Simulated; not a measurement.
# Mo: phonon widths from electron–phonon coupling

Mo, cubic, space group Im3̄m (No. 229), with a = 3.163 Å. Computed with PBE: phonons by linear response on 6 × 6 × 6 wavevectors and couplings interpolated to a 24 × 24 × 24 mesh, at the computed lattice constants. The area of each dot shows the half width of that phonon.

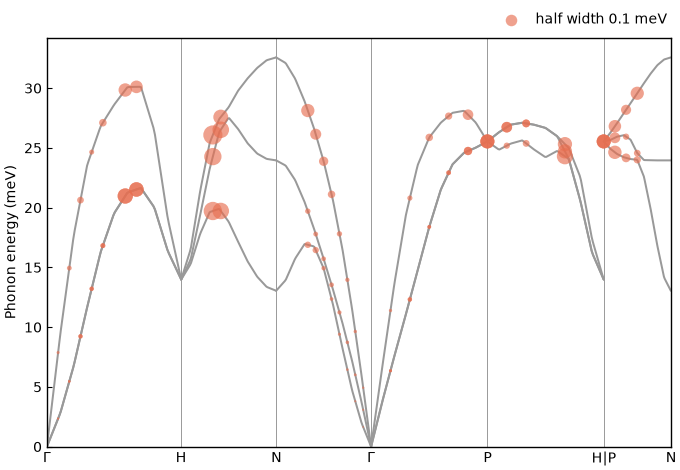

Phonons decay into electron–hole pairs, which gives them a width. The largest half width on these lines is 0.28 meV, for a phonon of 26.1 meV between H and N, about 33 % of the way from H. Dots stand at the 30 wavevectors for which widths are at hand; bare stretches of the lines say nothing on damping. Summed over the whole zone the coupling constant is λ = 0.44.

Cost of the run (DFPT phonons and electron-phonon coupling, PBE, Mo, 1 atom, k-mesh 18×18×18, cutoff 420 eV, q-mesh 6×6×6, dense mesh 24×24×24): 16 min of wall time on 4 threads of Arm Neoverse V1, shared host.
